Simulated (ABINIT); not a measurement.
**Optical-spectrum calculation of LiMg (part 1 of 2)**

System: LiMg (Pm-3m, 2 atoms in the cell).
Method: Kohn-Sham DFT of a periodic cell, PBE, unnamed-code NC PBE, no spin polarisation (ABINIT 10.8.3).

The structure derives from a Materials Project entry.

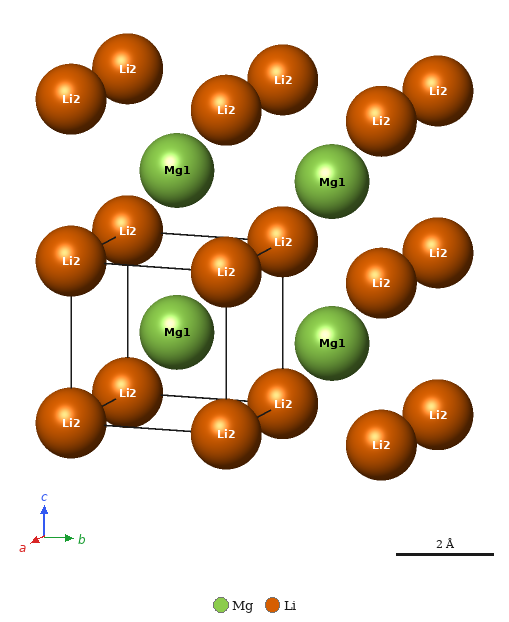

Figure 1. The structure (spheres-only view of the cell of the calculation, repeated 1 × 2 × 2, seen slightly off an axis; atoms are numbered from 1 in the order of the input).

The input
```
# Datasets
ndtset 3

# Pseudopotentials
pp_dirpath "./"
pseudos "Mg.upf, Li.upf"

# Structure
acell 3*1.0
rprim
     6.4540307663     0.0000000000     0.0000000000
     0.0000000000     6.4540307663     0.0000000000
     0.0000000000     0.0000000000     6.4540307663
ntypat 2
znucl 12 3
natom 2
typat 1 2
xred
            1/2            1/2            1/2
            0.0            0.0            0.0

# Plane-wave basis
ecut 40.0

# k points
ngkpt 12 12 12
nshiftk 1
shiftk 0.5 0.5 0.5
istwfk *1

# Exchange and correlation
ixc 11

# Bands and occupations
occopt 3
tsmear 0.2 eV

# SCF cycle
nstep 80

# Output
iomode 3
prteig 0
prtebands 0

# Dataset 1: ground state
nband1 11
tolvrs1 1.0e-12
prtden1 1
prtwf1 0
kptopt1 1

# Dataset 2: empty bands at fixed density
iscf2 -3
getden2 1
nband2 18
nbdbuf2 4
tolwfr2 1.0e-12
nstep2 120
prtden2 0
kptopt2 1

# Dataset 3: wave functions and velocity matrix elements in the full zone
optdriver3 8
wfk_task3 "wfk_optics_fullbz"
getwfk3 2
nband3 14
kptopt3 1
prtevk3 1
inclvkb3 2
```

File optic.abi
```
&FILES
 ddkfile_1 = 'runo_DS3_1_EVK.nc',
 ddkfile_2 = 'runo_DS3_2_EVK.nc',
 ddkfile_3 = 'runo_DS3_3_EVK.nc',
 wfkfile = 'runo_DS3_WFK.nc'
/
&PARAMETERS
 broadening = 0.001837,
 domega = 0.002,
 maxomega = 0.8,
 scissor = 0.000000,
 tolerance = 0.002
/
&COMPUTATIONS
 num_lin_comp = 1,
 lin_comp = 11,
 num_nonlin_comp = 0
/
```

Hardware: 1 thread of Arm Neoverse V2, 24 GiB of memory available, shared host.

Launch command:
```bash
abinit run.abi > log 2>&1
optic optic.abi > optic.log 2>&1
```

The program's output
```
.Version 10.8.3 of ABINIT
 DATASET    1 : space group Pm -3 m (#221); Bravais cP (primitive cubic)
================================================================================
 Values of the parameters that define the memory need for DATASET  1.
     intxc =       0    ionmov =       0      iscf =       7    lmnmax =       4
     lnmax =       4     mgfft =      40  mpssoang =       2    mqgrid =    3001
     natom =       2  nloc_mem =       1    nspden =       1   nspinor =       1
    nsppol =       1      nsym =      48    n1xccc =       0    ntypat =       2
    occopt =       3   xclevel =       2
       mpw =        3266          nfft =       64000          nkpt =          56
================================================================================
================================================================================

 DATASET    2 : space group Pm -3 m (#221); Bravais cP (primitive cubic)
================================================================================
 Values of the parameters that define the memory need for DATASET  2.
     intxc =       0    ionmov =       0      iscf =      -3    lmnmax =       4
     lnmax =       4     mgfft =      40  mpssoang =       2    mqgrid =    3001
     natom =       2  nloc_mem =       1    nspden =       1   nspinor =       1
    nsppol =       1      nsym =      48    n1xccc =       0    ntypat =       2
    occopt =       3   xclevel =       2
       mpw =        3266          nfft =       64000          nkpt =          56
================================================================================
================================================================================

 DATASET    3 : space group Pm -3 m (#221); Bravais cP (primitive cubic)
================================================================================
 Values of the parameters that define the memory need for DATASET  3.
     intxc =       0    ionmov =       0      iscf =       7    lmnmax =       4
     lnmax =       4     mgfft =      40  mpssoang =       2    mqgrid =    3001
     natom =       2  nloc_mem =       1    nspden =       1   nspinor =       1
    nsppol =       1      nsym =      48    n1xccc =       0    ntypat =       2
    occopt =       3   xclevel =       2
       mpw =        3266          nfft =       64000          nkpt =          56
================================================================================
================================================================================

--------------------------------------------------------------------------------
------------- Echo of variables that govern the present computation ------------
--------------------------------------------------------------------------------
 -outvars: echo values of preprocessed input variables --------
            acell      1.0000000000E+00  1.0000000000E+00  1.0000000000E+00 Bohr
              amu      2.43050000E+01  6.94100000E+00
             ecut      4.00000000E+01 Hartree
           getden1          0
           getden2          1
           getden3          0
           getwfk1          0
           getwfk2          0
           getwfk3          2
             iscf1          7
             iscf2         -3
             iscf3          7
              ixc          11
           jdtset        1    2    3
                       outvar_i_n : Printing only first  50 k-points.
         kptrlatt       12    0    0      0   12    0      0    0   12
          kptrlen      7.74483692E+01
            natom           2
            nband1         11
            nband2         18
            nband3         14
           nbdbuf1          0
           nbdbuf2          4
           nbdbuf3          0
           ndtset           3
            ngfft          40      40      40
             nkpt          56
            nstep1         80
            nstep2        120
            nstep3         80
             nsym          48
           ntypat           2
                       prtocc : prtvol=0, do not print more k-points.
                       prtocc : prtvol=0, do not print more k-points.
                       prtocc : prtvol=0, do not print more k-points.
           occopt           3
        optdriver1          0
        optdriver2          0
        optdriver3          8
           prtden1          1
           prtden2          0
           prtden3          1
        prtebands           0
           prteig           0
           prtevk1          0
           prtevk2          0
           prtevk3          1
            prtwf1          0
            prtwf2          1
            prtwf3          1
            rprim      6.4540307663E+00  0.0000000000E+00  0.0000000000E+00
                       0.0000000000E+00  6.4540307663E+00  0.0000000000E+00
                       0.0000000000E+00  0.0000000000E+00  6.4540307663E+00
           shiftk      5.00000000E-01  5.00000000E-01  5.00000000E-01
          spgroup         221
           tolvrs1     1.00000000E-12
           tolvrs2     0.00000000E+00
           tolvrs3     0.00000000E+00
           tolwfr1     0.00000000E+00
           tolwfr2     1.00000000E-12
           tolwfr3     0.00000000E+00
           tsmear      7.34986444E-03 Hartree
            typat      1  2
         wfk_task1          0
         wfk_task2          0
         wfk_task3          7
                       outvars : Printing only first  50 k-points.
           xangst      1.7076629988E+00  1.7076629988E+00  1.7076629988E+00
                       0.0000000000E+00  0.0000000000E+00  0.0000000000E+00
            xcart      3.2270153831E+00  3.2270153831E+00  3.2270153831E+00
                       0.0000000000E+00  0.0000000000E+00  0.0000000000E+00
             xred      5.0000000000E-01  5.0000000000E-01  5.0000000000E-01
                       0.0000000000E+00  0.0000000000E+00  0.0000000000E+00
            znucl       12.00000    3.00000

================================================================================

 chkinp: Checking input parameters for consistency, jdtset=   1.

 chkinp: Checking input parameters for consistency, jdtset=   2.

 chkinp: Checking input parameters for consistency, jdtset=   3.

================================================================================
== DATASET  1 ==================================================================

--- !DatasetInfo
iteration_state: {dtset: 1, }
dimensions: {natom: 2, nkpt: 56, mband: 11, nsppol: 1, nspinor: 1, nspden: 1, mpw: 3266, }
cutoff_energies: {ecut:  40.0, pawecutdg:  -1.0, }
electrons: {nelect:   1.30000000E+01, charge:   0.00000000E+00, occopt:   3.00000000E+00, tsmear:   7.34986444E-03, }
meta: {optdriver: 0, ionmov: 0, optcell: 0, iscf: 7, paral_kgb: 0, }
...

 Exchange-correlation functional for the present dataset will be:
  GGA: Perdew-Burke-Ernzerhof functional - ixc=11
  J.P.Perdew, K.Burke, M.Ernzerhof, PRL 77, 3865 (1996)

 Real(R)+Recip(G) space primitive vectors, cartesian coordinates (Bohr,Bohr^-1):
 R(1)=  6.4540308  0.0000000  0.0000000  G(1)=  0.1549419  0.0000000  0.0000000
 R(2)=  0.0000000  6.4540308  0.0000000  G(2)=  0.0000000  0.1549419  0.0000000
 R(3)=  0.0000000  0.0000000  6.4540308  G(3)=  0.0000000  0.0000000  0.1549419
 Unit cell volume ucvol=  2.6883951E+02 bohr^3
 Angles (23,13,12)=  9.00000000E+01  9.00000000E+01  9.00000000E+01 degrees

 getcut: wavevector=  0.0000  0.0000  0.0000  ngfft=  40  40  40
         ecut(hartree)=     40.000   => boxcut(ratio)=   2.17688

--- Pseudopotential description ------------------------------------------------
- pspini: atom type   1  psp file is ./Mg.upf
  12.00000  10.00000  171031                  znucl, zion, pspdat
12 -101130 1 -1 1510                          pspcod,pspxc,lmax,lloc,mmax
     nproj     2     2

- pspini: atom type   2  psp file is ./Li.upf
   3.00000   3.00000  171031                  znucl, zion, pspdat
12 -101130 1 -1 1944                          pspcod,pspxc,lmax,lloc,mmax
     nproj     2     2

   1.44697134E+02                                ecore*ucvol(ha*bohr**3)
--------------------------------------------------------------------------------

================================================================================

--- !BeginCycle
iteration_state: {dtset: 1, }
solver: {iscf: 7, nstep: 80, nline: 4, wfoptalg: 0, }
tolerances: {tolvrs: 1.00E-12, }
...

     iter   Etot(hartree)      deltaE(h)  residm     vres2
 ETOT  1  -66.615934203094    -6.662E+01 8.870E-02 1.505E+01
 ETOT  2  -66.638067743261    -2.213E-02 1.333E-03 1.424E+00
 ETOT  3  -66.638163503711    -9.576E-05 2.859E-04 8.362E-02
 ETOT  4  -66.638170979972    -7.476E-06 1.339E-04 1.333E-02
 ETOT  5  -66.638172825634    -1.846E-06 1.665E-05 9.502E-05
 ETOT  6  -66.638172835254    -9.620E-09 1.089E-05 5.965E-07
 ETOT  7  -66.638172835350    -9.631E-11 8.619E-06 1.923E-08
 ETOT  8  -66.638172835342     8.185E-12 7.350E-06 8.545E-11
 ETOT  9  -66.638172835343    -1.180E-12 5.466E-06 2.745E-13

 At SCF step    9       vres2   =  2.74E-13 < tolvrs=  1.00E-12 =>converged.

 Cartesian components of stress tensor (hartree/bohr^3)
  sigma(1 1)= -1.23635859E-05  sigma(3 2)=  0.00000000E+00
  sigma(2 2)= -1.23635859E-05  sigma(3 1)=  0.00000000E+00
  sigma(3 3)= -1.23635859E-05  sigma(2 1)=  0.00000000E+00
```

Timing: the ABINIT run behind this (2 atoms in its input) needed 1.9 min of wall time on one thread of Arm Neoverse V2. The machine was shared, so the time is rough.
